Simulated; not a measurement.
## Single-point calculation of TaAs2

TaAs2 (6 atoms in the cell), computed with DFT PBE, scalar-relativistic, plane waves, PAW, no spin polarisation.

The structure derives from a Materials Project entry. It belongs to a series of runs on one base structure; here: bulk in the cell of the (0 0 1) plane. Figures and captions count atoms from 1; the log counts them from 0 in places.

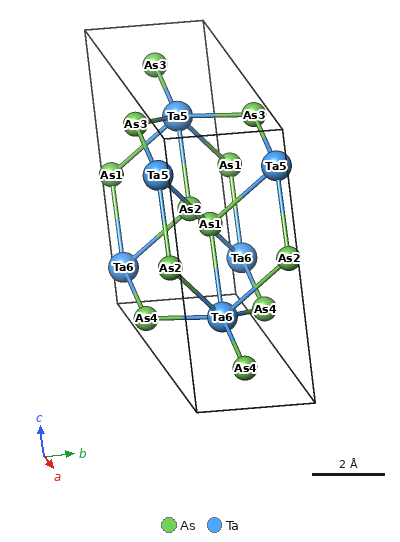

The structure as given in the input (ball-and-stick view of the cell 2 times as large as that of the calculation, set on its symmetry axes, seen slightly off an axis; atoms are numbered from 1 in the order of the input). An atom can appear more than once, as a periodic image.

## Input file
```yaml
crystal:
  lattice:
    - [3.4190527268, 0.0, 0.0]
    - [-1.7095263634, 4.7179293034, 0.0]
    - [1.7095263634, -0.8321948939, 6.808913458]
  atoms:
    - { symbol: As, position: [0.8595573655, 0.2466621562, 0.5275474252] }
    - { symbol: As, position: [0.1404426345, 0.7533378438, 0.4724525748] }
    - { symbol: As, position: [0.4054520904, 0.7035641361, 0.8926599554] }
    - { symbol: As, position: [0.5945479096, 0.2964358639, 0.1073400446] }
    - { symbol: Ta, position: [0.157003767, 0.1185192297, 0.8045116957] }
    - { symbol: Ta, position: [0.842996233, 0.8814807703, 0.1954883043] }
basis:
  ecutwfc: 420
kpoints:
  mp_grid: { grid: [11, 8, 5] }
hamiltonian:
  xc: pbe
scf:
  occupations: { method: gaussian, width: 0.1 }
output:
  forces: true
  stress: true
  eigenvalues: true
```

Hardware: 4 threads of Intel Xeon @ 2.70GHz, 189 GiB of memory available, shared host.

Command:
```bash
dft run input.yaml --threads 4 --pin off --max-ram 9216MiB --backend cpu --events-out ev --progress --plain --runs-dir out
```

## Output
```
Warning: crystal.symmetry: narrowed to the stabiliser of the k-point mesh — unitary ops 4 → 2; excluded 2 operations that carry a point of the 11×8×5 mesh (shift [0, 0, 0]) off the mesh (the run samples exactly the mesh kpoints.mp_grid names, as under crystal.symmetry.detect: false, and its converged state has the mesh's symmetry, not the crystal's; ε∞, the Born charges and the force constants of a linear response (`dielectric:` by the response, `phonons.method: dfpt`) are averaged over those of the crystal's operations that the state keeps within a tolerance, where `mesh_tensors`, `unaveraged_element` or `gamma_mean_max_change_ev_ang2` stands beside them; a row that `dielectric.field_direction` solves alone is averaged likewise, with nothing beside; a Γ-centred mesh of equal divisions is mapped onto itself by every operation and keeps the whole group, as does a half-shifted one under kpoints.further_shifts: images)
Engine: dft, x86_64-unknown-linux-gnu
Pseudopotentials: kind: paw
Pseudopotential: As, paw, valence charge 15, recommended cutoff 420 eV (normal), As.paw
Pseudopotential: Ta, paw, valence charge 13, recommended cutoff 420 eV (normal), Ta.paw
Functional definition: PBE
  parameter kappa = 0.804
  parameter beta = 0.06672455060314922
  exchange = pbe_x(kappa = kappa, mu = beta*pi^2/3)
  correlation = pbe_c(beta = beta)
Crystal: 6 atoms, lattice volume = 109.834 Å³
Basis set: ecut = 420 eV, 2175 PW (Γ), exchange–correlation on 48×72×96 points (8 copies of the dense FFT grid, shifted against one another)
Bands: 52, of which v1, the nominal top of the filled ones, is band 43 counted from 1 (42 counted from 0)
Symmetry: 2 space group operations
k-points: 221 of 440
Non-local potential: As, projectors of the file, l = 0: 2, l = 1: 2, l = 2: 3, l = 3: 1
Non-local potential: Ta, projectors of the file, l = 0: 3, l = 1: 2, l = 2: 2, l = 3: 1
PAW form: soft (Blöchl's): semilocal exchange-correlation on the pseudo side does not see the compensation charge
PAW one-centre angular grid: As, 590 points (default); XC on 64 Gauss nodes
PAW one-centre angular grid: Ta, 590 points (default); XC on 64 Gauss nodes
Initial density: superposition of atomic densities (neutral atoms: chi_scale 0, normalization atom), corrected by the library's trained network
Initial wavefunctions: pseudopotential atomic-orbital guess
Functional: x = pbe(κ = 0.804, μ = 0.2195149727645171), c = pbe(β = 0.06672455060314922)
SCF iter   1: F=—  HF=-39291.877841 eV  |F-HF|=—  |Δ(HF+E_count)|=         —  Δρ=4.51e-3  dr2=1.71e-2  ethr=1.77e-3  ⟨swp⟩=5.7  Hψ=41609  notcnv=0
preconditioner: auto → Kerker (q_TF=auto, 2.619 Å⁻¹)  [metal: Δε(μ)=0.056 eV  Ē_g=8.035 eV  σ=0.100 eV  W_gap=0.30  n_scr=30 (ndim 8)  ℏωp=19.4 eV  f_vac=0.000  D(μ)=0.57/eV (n_scr^D=2)]
SCF iter   2: F=—  HF=-39291.880300 eV  |F-HF|=—  |Δ(HF+E_count)|=   2.46e-3  Δρ=2.68e-3  dr2=7.19e-3  ethr=1.99e-5  ⟨swp⟩=1.0  Hψ=13262  notcnv=0
SCF iter   3: F=—  HF=-39291.881978 eV  |F-HF|=—  |Δ(HF+E_count)|=   1.68e-3  Δρ=4.33e-4  dr2=4.95e-4  ethr=8.36e-6  ⟨swp⟩=2.0  Hψ=17701  notcnv=0
SCF iter   4: F=—  HF=-39291.881671 eV  |F-HF|=—  |Δ(HF+E_count)|=   3.06e-4  Δρ=2.91e-4  dr2=1.47e-4  ethr=5.76e-7  ⟨swp⟩=2.0  Hψ=17672  notcnv=0
SCF iter   5: F=—  HF=-39291.881680 eV  |F-HF|=—  |Δ(HF+E_count)|=   8.02e-6  Δρ=8.55e-5  dr2=9.24e-6  ethr=1.71e-7  ⟨swp⟩=2.0  Hψ=17702  notcnv=0
SCF iter   6: F=—  HF=-39291.881675 eV  |F-HF|=—  |Δ(HF+E_count)|=   4.36e-6  Δρ=3.10e-5  dr2=2.20e-6  ethr=1.07e-8  ⟨swp⟩=2.0  Hψ=19910  notcnv=0
SCF iter   7: F=—  HF=-39291.881675 eV  |F-HF|=—  |Δ(HF+E_count)|=   1.44e-7  Δρ=9.98e-6  dr2=1.65e-7  ethr=2.56e-9  ⟨swp⟩=2.0  Hψ=14121  notcnv=0
SCF iter   8: F=-39291.881675 eV  HF=-39291.881675 eV  |F-HF|=1.55e-8  |Δ(HF+E_count)|=   2.72e-8  Δρ=3.50e-6  dr2=1.79e-8  ethr=1.16e-10  ⟨swp⟩=8.2  Hψ=48394  notcnv=0
SCF 1 converged in 8 iterations: F = -39291.881675 eV  dr2 = 1.79e-8
  greatest PAW one-centre occupation: 0.999 electrons in one spin orbital (limit 2), on the Ta atom at site 5 (counted from 0), in its partial waves of l = 0
SCF converged after 8 iterations
Free energy (F): -39291.881675 eV
Harris-Foulkes:  -39291.881675 eV  (|F-HF|=1.55e-8)
Internal energy: -39291.878848 eV  (E = F + TS)
E sigma→0 (E₀):  -39291.880262 eV
Entropy (-TS):   -0.002828 eV (-0.471 meV/atom)
Fermi energy:    14.809357 eV
--- Per-component energies (eV) ---
  E_band       = -990.986990
  E_kinetic    = 1147.506960
  E_local      = -7157.001077  (includes V_loc(G=0)·N_el)
  E_nonlocal   = -2652.196776
  E_hartree    = 3850.604847
  E_xc         = -756.330307
  E_vxc        = -728.884781  (∫ρ·V_xc dr)
  E_paw        = -24136.165606  (= ΣΔE_a)
  E_vpaw       = 698.383190  (= ΣTr[D̂ρ^β])
  E_aug_tail   = 0.000341  (compensation charges beyond the density's cutoff)
  E_ewald      = -9588.297229
  E_smearing   = -0.002828  (= −TS)
  E_closure    = -0.000000  (closes the sum)
  Σ components = -39291.881675   (vs F -39291.881675, Δ=0.00e0)
--- Forces (eV/Å), atoms counted from 1 ---
  atom   1  As    -0.00191492     0.00265507     0.00378927
  atom   2  As     0.00191492    -0.00265507    -0.00378927
  atom   3  As     0.00124735    -0.00123656     0.00083559
  atom   4  As    -0.00124735     0.00123656    -0.00083559
  atom   5  Ta    -0.00150164     0.00113273    -0.00320772
  atom   6  Ta     0.00150164    -0.00113273     0.00320772
  max |Σ_I F_I| component: 0.00e0 eV/Å
--- Stress (GPa, compression-positive) ---
       -0.046671      -0.002624       0.003533
       -0.002624       0.068042      -0.045354
        0.003533      -0.045354      -0.019160
  P = ⅓ Tr σ = 0.0007 GPa (0.007 kbar)
--- Band table (eV; the first three rows and the last of 221) ---
  k-point 0: bands = ["-53.3222", "-53.3097", "-20.9227", "-20.8661", "-20.8632", "-20.8551", "-20.8234", "-20.7913", "-20.7792", "-20.7756", "-20.7678", "-20.7508", "-20.6503", "-20.6306", "-20.6279", "-20.6242", "-20.6202", "-20.6047", "-20.6008", "-20.6000", "-20.5904", "-20.5856", "-19.9375", "-19.8469", "-19.8409", "-19.7763", "-19.7584", "-19.6641", "0.7449", "2.7165", "4.4568", "6.0135", "8.6471", "9.1173", "10.0084", "11.8904", "12.7686", "12.7806", "12.9250", "12.9399", "13.6455", "13.8712", "14.3239", "15.7584", "16.0677", "16.6081", "17.6016", "17.9310", "18.4259", "18.5895", "19.5248", "19.5821"]
  k-point 1: bands = ["-53.3222", "-53.3097", "-20.9226", "-20.8661", "-20.8633", "-20.8559", "-20.8234", "-20.7913", "-20.7792", "-20.7758", "-20.7678", "-20.7506", "-20.6500", "-20.6306", "-20.6278", "-20.6241", "-20.6204", "-20.6050", "-20.6006", "-20.6000", "-20.5904", "-20.5858", "-19.9305", "-19.8522", "-19.8372", "-19.7780", "-19.7567", "-19.6689", "0.8625", "2.4177", "4.6042", "6.0318", "8.7378", "9.3875", "9.9568", "11.9931", "12.1276", "12.6465", "13.0228", "13.0929", "13.7641", "13.8433", "14.0130", "15.9649", "16.2422", "16.2767", "17.5064", "17.8742", "18.5518", "18.6418", "19.5627", "19.6672"]
  k-point 2: bands = ["-53.3221", "-53.3098", "-20.9224", "-20.8661", "-20.8633", "-20.8572", "-20.8233", "-20.7914", "-20.7792", "-20.7761", "-20.7679", "-20.7502", "-20.6493", "-20.6308", "-20.6277", "-20.6240", "-20.6207", "-20.6055", "-20.6003", "-20.6000", "-20.5904", "-20.5860", "-19.9177", "-19.8591", "-19.8338", "-19.7803", "-19.7545", "-19.6771", "1.1713", "1.8809", "4.7707", "6.0534", "9.0888", "9.6289", "10.1196", "11.1266", "12.3564", "12.6293", "12.8616", "13.0000", "13.4256", "13.9075", "14.2603", "15.1707", "16.7639", "16.7931", "17.2594", "17.7367", "18.3099", "18.6391", "19.3787", "19.8736"]
  k-point 220: bands = ["-53.3175", "-53.3053", "-20.9230", "-20.8867", "-20.8600", "-20.8364", "-20.8141", "-20.8035", "-20.7867", "-20.7800", "-20.7628", "-20.7523", "-20.6509", "-20.6409", "-20.6295", "-20.6216", "-20.6177", "-20.6165", "-20.6108", "-20.5962", "-20.5888", "-20.5778", "-19.9535", "-19.8958", "-19.8677", "-19.8408", "-19.8027", "-19.6448", "2.8892", "3.5040", "4.7227", "5.2348", "8.5343", "9.3865", "9.8947", "10.4933", "11.3368", "11.7396", "11.9109", "12.4794", "12.7754", "13.0524", "13.5553", "16.0156", "16.3548", "16.9153", "17.4168", "17.8944", "18.1312", "18.3359", "19.1836", "19.6144"]
```

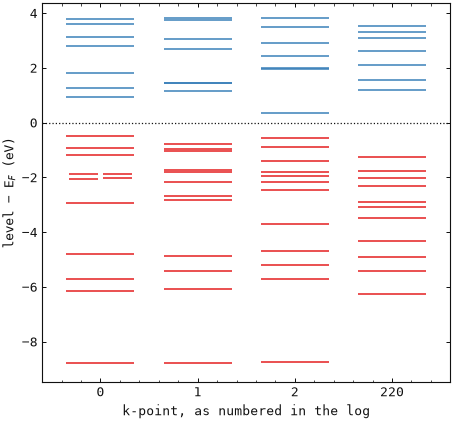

Kohn–Sham levels near the Fermi level (dotted) at the few k-points that the log prints; levels within 0.02 eV of each other stand side by side. The system is metallic on the full mesh.

## Summary

- outcome: converged
- space group (tolerance 0.01 Å): C2/m (12)
- electrons treated: 86
- free energy: −39291.8817 eV
- Fermi energy: 14.809 eV
- gap on the k-point mesh: none (metallic)
- pressure: 0.00 GPa
- largest force (length of the vector): 0.005 eV/Å
- wall time: 20 s (CPU time 75 s)
- peak memory: 1.1 GiB

## Notes

The program warns: the k-point mesh lowers the symmetry that the run can use. Spin–orbit coupling is left out, which matters for Ta.
